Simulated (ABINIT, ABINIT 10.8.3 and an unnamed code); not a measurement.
# BaTiO3 (P4mm): one GW calculation in two programs

Wanted: a cross-check of GW on BaTiO3 (P4mm) between programs and kinds of potentials.

Method: PBE and many-body steps on it, plane waves, in ABINIT 10.8.3 and the unnamed code.

The database entry behind the starting cell differs from later determinations by our own check (c/a about 0.6 % short), so it need not match the best structure at ambient conditions.

### Step 1. The structure

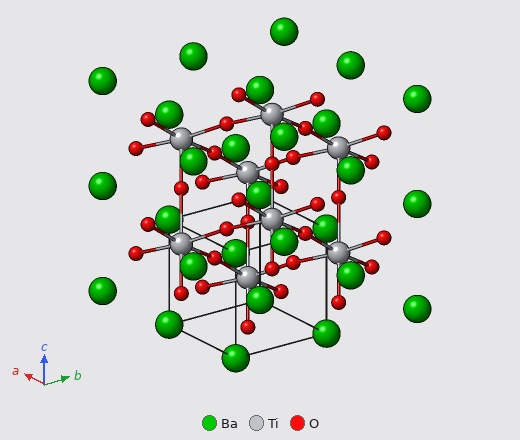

The starting structure, seen from a free direction (barium green, titanium light grey, oxygen red). 2×2×2 cells are drawn. Some periodic images of atoms are drawn too.

The cell and positions come from the Crystallography Open Database and are kept as given unless a step says otherwise. Spin-orbit coupling is left out unless a step names it.

### Step 2. Empty states on the mesh, 4×4×4 mesh, 269 bands

This step: ABINIT 10.8.3; DFT, PBE, plane waves, norm-conserving pseudopotentials.

The sums over transitions need many empty states on a uniform mesh; this step solves for them.

Input file run.abi:

```
acell 3*1.0 Angstrom
rprim 
  3.999800000000 0.000000000000 0.000000000000
  0.000000000000 3.999800000000 0.000000000000
  0.000000000000 0.000000000000 4.018000000000
ntypat 3
znucl 56 22 8
natom 5
typat 1 2 3 3 3
xred 
  0.000000000000 0.000000000000 0.000000000000
  0.500000000000 0.500000000000 0.490000000000
  0.500000000000 0.500000000000 0.019000000000
  0.500000000000 0.000000000000 0.517000000000
  0.000000000000 0.500000000000 0.517000000000
pp_dirpath "pseudos"
pseudos "Ba.upf, Ti.upf, O.upf"
ecut 38
ngkpt 4 4 4
nshiftk 1
shiftk 0 0 0
kptopt 1
chksymbreak 0
irdden 1
istwfk *1
nband 269
prtvol 0
optdriver 6
gwr_task "HDIAGO"
paral_kgb 0
occopt 1
indata_prefix "in"
outdata_prefix "out"
tmpdata_prefix "tmp"
```

Started as:

```bash
$ OMP_NUM_THREADS=1 mpirun -n 4 abinit run.abi > log
```

What it wrote:

```text
.Version 10.8.3 of ABINIT. v10.8.2 released Aug 2026.

 Symmetries : space group P4 m m (# 99); Bravais tP (primitive tetrag.)
[... echo of the input left out ...]
== DATASET  1 ==================================================================
-   mpi_nproc: 4, omp_nthreads: 1 (-1 if OMP is not activated)

--- !DatasetInfo
iteration_state: {dtset: 1, }
dimensions: {natom: 5, nkpt: 18, mband: 269, nsppol: 1, nspinor: 1, nspden: 1, mpw: 4929, }
cutoff_energies: {ecut:  38.0, pawecutdg:  -1.0, }
[...]
Indirect band gap semiconductor
 Fundamental gap:     1.826 (eV)
   VBM:     6.633 (eV) at k: [ 5.0000E-01,  5.0000E-01,  5.0000E-01]
   CBM:     8.459 (eV) at k: [ 0.0000E+00,  0.0000E+00,  0.0000E+00]
 Direct gap:         2.106 (eV) at k: [ 0.0000E+00,  0.0000E+00,  0.0000E+00]

== END DATASET(S) ==============================================================
================================================================================

 -outvars: echo values of variables after computation  --------
           etotal      0.0000000000E+00
            nband         269
             nkpt          18
          spgroup          99
 [... the other variables as echoed above ...]

 Calculation completed.
```

Wall time 5.1 min (4 MPI ranks of Arm Neoverse V2, shared host); peak memory 5.3 GiB.

This step gave:

| Item | Value |
| --- | --- |
| gap | 1.826 eV |
| k of the valence top | 0.5, 0.5, 0.5 |
| k of the conduction bottom | 0, 0, 0 |
| least direct gap | 2.106 eV |
| k points computed | 18 |
| lowest point of the top converged band, above the valence top | 125.6117 eV |

On this mesh the gap is 1.826 eV.

The density comes from a self-consistent run that is not shown.

### Step 3. Screening, 4×4×4 mesh, 118 bands, screening to 141.5 eV

The RPA dielectric matrix is built and inverted for each q.

This step: RPA screening on PBE, plane waves, norm-conserving pseudopotentials.

run.abi, as its differences from that of step 2:

```diff
@@ -23,10 +23,11 @@
 chksymbreak 0
-irdden 1
 istwfk *1
-nband 269
-prtvol 0
-optdriver 6
-gwr_task "HDIAGO"
-paral_kgb 0
 occopt 1
+irdwfk 1
+optdriver 3
+nband 118
+ecuteps 5.2
+inclvkb 2
+awtr 1
+symchi 1
 indata_prefix "in"
```

What it wrote:

```text
.Version 10.8.3 of ABINIT. v10.8.2 released Aug 2026.

 Symmetries : space group P4 m m (# 99); Bravais tP (primitive tetrag.)
[... echo of the input left out ...]
== DATASET  1 ==================================================================
-   mpi_nproc: 4, omp_nthreads: 1 (-1 if OMP is not activated)

--- !DatasetInfo
iteration_state: {dtset: 1, }
dimensions: {natom: 5, nkpt: 18, mband: 118, nsppol: 1, nspinor: 1, nspden: 1, mpw: 4929, }
cutoff_energies: {ecut:  38.0, pawecutdg:  -1.0, }
electrons: {nelect:   4.00000000E+01, charge:   0.00000000E+00, occopt:   1.00000000E+00, tsmear:   1.00000000E-02, }

 SCREENING: Calculation of the susceptibility and dielectric matrices

 Based on a program developped by R.W. Godby, V. Olevano, G. Onida, and L. Reining.
 Incorporated in ABINIT by V. Olevano, G.-M. Rignanese, and M. Torrent.
.Using double precision arithmetic ; gwpc =  8

[... cell and pseudopotentials left out ...]
--------------------------------------------------------------------------------

 ==== K-mesh for the wavefunctions ====
 Number of points in the irreducible wedge :    18
[... list of points left out ...]
 Together with  8 symmetry operations and time-reversal symmetry
 yields    64 points in the full Brillouin Zone.

 ==== Q-mesh for the screening function ====
 Number of points in the irreducible wedge :    18
[... list of points left out ...]
 Together with  8 symmetry operations and time-reversal symmetry
 yields    64 points in the full Brillouin Zone.

 setmesh: FFT mesh size selected  =    30x   30x   30
          total number of points  =        27000

 vcoul_init : cutoff-mode = AUXILIARY_FUNCTION
 q-points for optical limit:   1
     1)      0.000010    0.000020    0.000030

- screening: taking advantage of time-reversal symmetry
- Maximum band index for partially occupied states nbvw = 20
- Remaining bands to be divided among processors   nbcw = 98
- Number of bands treated by each node ~24

 Number of electrons calculated from density =   40.0000; Expected =   40.0000
 average of density, n =  0.092210
 r_s =    1.3731
 omega_plasma =   29.2917 [eV]

 calculating chi0 at frequencies [eV] :
  1    0.000000E+00    0.000000E+00
  2    0.000000E+00    2.929166E+01

--------------------------------------------------------------------------------
  q-point number  1        q = ( 0.000000, 0.000000, 0.000000) [r.l.u.]
--------------------------------------------------------------------------------
[... chi0 elements left out ...]
 For q-point:  0.000010 0.000020 0.000030
  dielectric constant =   6.1760
  dielectric constant without local fields =   6.7373

  Average fulfillment of the sum rule on Im[epsilon] for q-point    1 :     63.52  [%]
[... wings left out ...]
  q-point number  2        q = ( 0.250000, 0.000000, 0.000000) [r.l.u.]
--------------------------------------------------------------------------------
[... chi0 elements left out ...]
  Average fulfillment of the sum rule on Im[epsilon] for q-point    2 :     75.76  [%]

 [... 16 further q-points ...]
```

Elapsed: 2.4 min, on 4 MPI ranks; peak memory 1.9 GiB.

This step gave:

```yaml
eps_infinity_with_local_fields_on_this_mesh_along_the_program_s_q_direction: 6.176
the_same_without_local_fields: 6.737
plasma_frequency: 29.29 eV
plane_waves_in_the_screening_matrix: 251
```

Local fields lower ε∞ by 8 %. On a Γ-centred mesh this coarse the value itself is usually too large, while a short band sum pulls it down.

### Step 4. ABINIT, norm-conserving, Godby-Needs plasmon pole

The self-energy is evaluated for the states that the input lists, and the levels follow from it, in one-shot runs by the linearised quasiparticle equation.

This step: G0W0 on PBE, plane waves, norm-conserving pseudopotentials.

run.abi, as its differences from that of step 3:

```diff
@@ -26,8 +26,17 @@
 irdwfk 1
-optdriver 3
+optdriver 4
 nband 118
+gwcalctyp 0
+ecutsigx 38
+symsigma 1
+nkptgw 2
+kptgw 
+  0.5000000000 0.5000000000 0.5000000000
+  0.0000000000 0.0000000000 0.0000000000
+bdgw 
+  18 23
+  19 23
 ecuteps 5.2
-inclvkb 2
-awtr 1
-symchi 1
+irdscr 1
+ppmodel 1
 indata_prefix "in"
```

What it wrote:

```text
.Version 10.8.3 of ABINIT. v10.8.2 released Aug 2026.

 Symmetries : space group P4 m m (# 99); Bravais tP (primitive tetrag.)
[... echo of the input left out ...]
== DATASET  1 ==================================================================
-   mpi_nproc: 4, omp_nthreads: 1 (-1 if OMP is not activated)

--- !DatasetInfo
iteration_state: {dtset: 1, }
dimensions: {natom: 5, nkpt: 18, mband: 118, nsppol: 1, nspinor: 1, nspden: 1, mpw: 4929, }
cutoff_energies: {ecut:  38.0, pawecutdg:  -1.0, }
electrons: {nelect:   4.00000000E+01, charge:   0.00000000E+00, occopt:   1.00000000E+00, tsmear:   1.00000000E-02, }

 SIGMA: Calculation of the GW corrections

 Based on a program developped by R.W. Godby, V. Olevano, G. Onida, and L. Reining.
 Incorporated in ABINIT by V. Olevano, G.-M. Rignanese, and M. Torrent.
.Using double precision arithmetic ; gwpc =  8

[... cell and pseudopotentials left out ...]
--------------------------------------------------------------------------------

 ==== K-mesh for the wavefunctions ====
 Number of points in the irreducible wedge :    18
[... list of points left out ...]
 Together with  8 symmetry operations and time-reversal symmetry
 yields    64 points in the full Brillouin Zone.

 ==== Q-mesh for screening function ====
 Number of points in the irreducible wedge :    18
[... list of points left out ...]
 Together with  8 symmetry operations and time-reversal symmetry
 yields    64 points in the full Brillouin Zone.

 vcoul_init : cutoff-mode = AUXILIARY_FUNCTION
 q-points for optical limit:   1
     1)      0.000010    0.000020    0.000030
 setmesh: FFT mesh size selected  =    45x   45x   45
          total number of points  =        91125

 Number of electrons calculated from density =   40.0000; Expected =   40.0000
 average of density, n =  0.092210
 r_s =    1.3731
 omega_plasma =   29.2917 [eV]

 === KS Band Gaps ===
  >>>> For spin  1
   Minimum direct gap =   2.1061 [eV], located at k-point      :   0.0000  0.0000  0.0000
   Fundamental gap    =   1.8259 [eV], Top of valence bands at :   0.5000  0.5000  0.5000
                                       Bottom of conduction at :   0.0000  0.0000  0.0000
 SIGMA fundamental parameters:
 PLASMON POLE MODEL  1
 number of plane-waves for SigmaX                 4929
 number of plane-waves for SigmaC and W            251
 number of plane-waves for wavefunctions          4929
 number of bands                                   118
 number of independent spin polarizations            1
 number of spinorial components                      1
 number of k-points in IBZ                          18
 number of q-points in IBZ                          18
 number of symmetry operations                       8
 number of k-points in BZ                           64
 number of q-points in BZ                           64
 number of frequencies for dSigma/dE                 9
 frequency step for dSigma/dE [eV]                0.25
 number of omega for Sigma on real axis              0
 max omega for Sigma on real axis  [eV]           0.00
 zcut for avoiding poles [eV]                     0.10

 EPSILON^-1 parameters (SCR file):
 dimension of the eps^-1 matrix on file            251
 dimension of the eps^-1 matrix used               251
 number of plane-waves for wavefunctions          4929
 number of bands                                   118
 number of q-points in IBZ                          18
 number of frequencies                               2
 number of real frequencies                          1
 number of imag frequencies                          1

 matrix elements of self-energy operator (all in [eV])

 Perturbative Calculation

--- !SelfEnergy_ee
iteration_state: {dtset: 1, }
kpoint     : [   0.500,    0.500,    0.500, ]
spin       : 1
KS_gap     :    4.212
QP_gap     :    6.002
Delta_QP_KS:    1.791
data: !SigmaeeData |
     Band     E0 <VxcDFT>   SigX SigC(E0)      Z dSigC/dE  Sig(E)    E-E0       E
       18   6.549 -19.970 -25.000   5.100   0.763  -0.310 -19.916   0.053   6.602
       19   6.549 -19.970 -25.000   5.100   0.763  -0.310 -19.916   0.053   6.602
       20   6.633 -19.991 -25.032   5.132   0.762  -0.312 -19.922   0.069   6.702
       21  10.844 -21.880 -13.200  -6.166   0.740  -0.351 -20.020   1.860  12.705
       22  10.844 -21.880 -13.200  -6.166   0.740  -0.351 -20.020   1.860  12.705
       23  10.845 -21.881 -13.129  -6.250   0.734  -0.362 -20.044   1.837  12.683

--- !SelfEnergy_ee
iteration_state: {dtset: 1, }
kpoint     : [   0.000,    0.000,    0.000, ]
spin       : 1
KS_gap     :    2.106
QP_gap     :    3.573
Delta_QP_KS:    1.467
data: !SigmaeeData |
     Band     E0 <VxcDFT>   SigX SigC(E0)      Z dSigC/dE  Sig(E)    E-E0       E
       19   6.353 -20.076 -24.606   4.611   0.769  -0.301 -20.014   0.062   6.415
       20   6.353 -20.076 -24.606   4.611   0.769  -0.301 -20.014   0.062   6.415
       21   8.459 -18.809 -11.399  -5.444   0.778  -0.286 -17.280   1.529   9.988
       22   8.671 -19.000 -11.886  -5.132   0.777  -0.287 -17.461   1.539  10.209
       23   8.671 -19.000 -11.886  -5.132   0.777  -0.287 -17.461   1.539  10.209

== END DATASET(S) ==============================================================
================================================================================

 -outvars: echo values of variables after computation  --------
           etotal      0.0000000000E+00
            nband         118
             nkpt          18
          spgroup          99
 [... the other variables as echoed above ...]

 Calculation completed.
```

It took 19 s on 4 MPI ranks; peak memory 1.6 GiB; 75 s of CPU time.

This step gave:

```yaml
g0w0_gap_on_the_points_computed: 3.286 eV
starting_gap_on_the_mesh: 1.826 eV
k_of_the_valence_top: 0.5, 0.5, 0.5
k_of_the_conduction_bottom: 0, 0, 0
z_at_the_valence_top: 0.762
z_at_the_conduction_bottom: 0.778
least_direct_g0w0_gap_on_the_computed_points: 3.573 eV
```

The gap on the mesh goes from 1.83 eV to 3.29 eV, a correction of +1.46 eV.

### Step 5. Screening, 4×4×4 mesh, 118 bands, screening to 141.5 eV

This step: RPA screening on PBE, plane waves, norm-conserving pseudopotentials.

run.abi, as its differences from that of step 4:

```diff
@@ -26,17 +26,14 @@
 irdwfk 1
-optdriver 4
+optdriver 3
 nband 118
-gwcalctyp 0
-ecutsigx 38
-symsigma 1
-nkptgw 2
-kptgw 
-  0.5000000000 0.5000000000 0.5000000000
-  0.0000000000 0.0000000000 0.0000000000
-bdgw 
-  18 23
-  19 23
 ecuteps 5.2
-irdscr 1
-ppmodel 1
+inclvkb 2
+awtr 1
+symchi 1
+gwcalctyp 2
+nfreqre 16
+freqremax 40 eV
+nfreqim 8
+spmeth 1
+nomegasf 120
 indata_prefix "in"
```

What it wrote:

```text
.Version 10.8.3 of ABINIT. v10.8.2 released Aug 2026.

 Symmetries : space group P4 m m (# 99); Bravais tP (primitive tetrag.)
[... echo of the input left out ...]
== DATASET  1 ==================================================================
-   mpi_nproc: 4, omp_nthreads: 1 (-1 if OMP is not activated)

--- !DatasetInfo
iteration_state: {dtset: 1, }
dimensions: {natom: 5, nkpt: 18, mband: 118, nsppol: 1, nspinor: 1, nspden: 1, mpw: 4929, }
cutoff_energies: {ecut:  38.0, pawecutdg:  -1.0, }
electrons: {nelect:   4.00000000E+01, charge:   0.00000000E+00, occopt:   1.00000000E+00, tsmear:   1.00000000E-02, }

 SCREENING: Calculation of the susceptibility and dielectric matrices

 Based on a program developped by R.W. Godby, V. Olevano, G. Onida, and L. Reining.
 Incorporated in ABINIT by V. Olevano, G.-M. Rignanese, and M. Torrent.
.Using double precision arithmetic ; gwpc =  8

[... cell and pseudopotentials left out ...]
--------------------------------------------------------------------------------

 ==== K-mesh for the wavefunctions ====
 Number of points in the irreducible wedge :    18
[... list of points left out ...]
 Together with  8 symmetry operations and time-reversal symmetry
 yields    64 points in the full Brillouin Zone.

 ==== Q-mesh for the screening function ====
 Number of points in the irreducible wedge :    18
[... list of points left out ...]
 Together with  8 symmetry operations and time-reversal symmetry
 yields    64 points in the full Brillouin Zone.

 setmesh: FFT mesh size selected  =    30x   30x   30
          total number of points  =        27000

 vcoul_init : cutoff-mode = AUXILIARY_FUNCTION
 q-points for optical limit:   1
     1)      0.000010    0.000020    0.000030

- screening: taking advantage of time-reversal symmetry
- Maximum band index for partially occupied states nbvw = 20
- Remaining bands to be divided among processors   nbcw = 98
- Number of bands treated by each node ~24

 Number of electrons calculated from density =   40.0000; Expected =   40.0000
 average of density, n =  0.092210
 r_s =    1.3731
 omega_plasma =   29.2917 [eV]

 calculating chi0 at frequencies [eV] :
  1    0.000000E+00    0.000000E+00
  2    2.666667E+00    0.000000E+00
  3    5.333333E+00    0.000000E+00
[...]
23    0.000000E+00    7.460077E+01
 24    0.000000E+00    1.050387E+02

--------------------------------------------------------------------------------
  q-point number  1        q = ( 0.000000, 0.000000, 0.000000) [r.l.u.]
--------------------------------------------------------------------------------
[... chi0 elements left out ...]
  [... further frequencies ...]

 No. of calculated frequencies >  15, stop printing
 For q-point:  0.000010 0.000020 0.000030
  dielectric constant =   6.2648
  dielectric constant without local fields =   6.8376

  Average fulfillment of the sum rule on Im[epsilon] for q-point    1 :     63.52  [%]
[... wings left out ...]
  q-point number  2        q = ( 0.250000, 0.000000, 0.000000) [r.l.u.]
--------------------------------------------------------------------------------
[... chi0 elements left out ...]
  [... further frequencies ...]

 No. of calculated frequencies >  15, stop printing
  Average fulfillment of the sum rule on Im[epsilon] for q-point    2 :     75.76  [%]

 [... 16 further q-points ...]
```

It took 3.8 min on 4 MPI ranks; peak memory 2.3 GiB.

This step gave:

```
ε∞ with local fields, on this mesh, along the program's q direction : 6.265
the same without local fields                                       : 6.838
plasma frequency                                                    : 29.29 eV
plane waves in the screening matrix                                 : 251
```

(Continued in part 2 of 3.)

[Paths, hosts, dates, memory and timing lines, banners, echoed tables and standing remarks are left out of the program output.]

[Logs are printed without paths, hosts, clocks, repeated set-up lines and the standing remarks that a program may print on its own settings, such as how far it seeks lower states.]

[Runs of the session that timed out or met a known fault of the program may be left out.]

[Hosts, paths, dates, database ids (printed as entryN), source tags and the programs' standing remarks are cut or masked in the printed files.]

[G0W0 gaps are taken among the corrected bands and points alone; a level outside them can change the order at an edge.]

[Where the unnamed code stands beside ABINIT at settings called matched, ABINIT's density can come from a denser mesh and the files from another edition; pairs whose starting gaps differed by over 0.03 eV were left out, so agreement reads better than it is.]
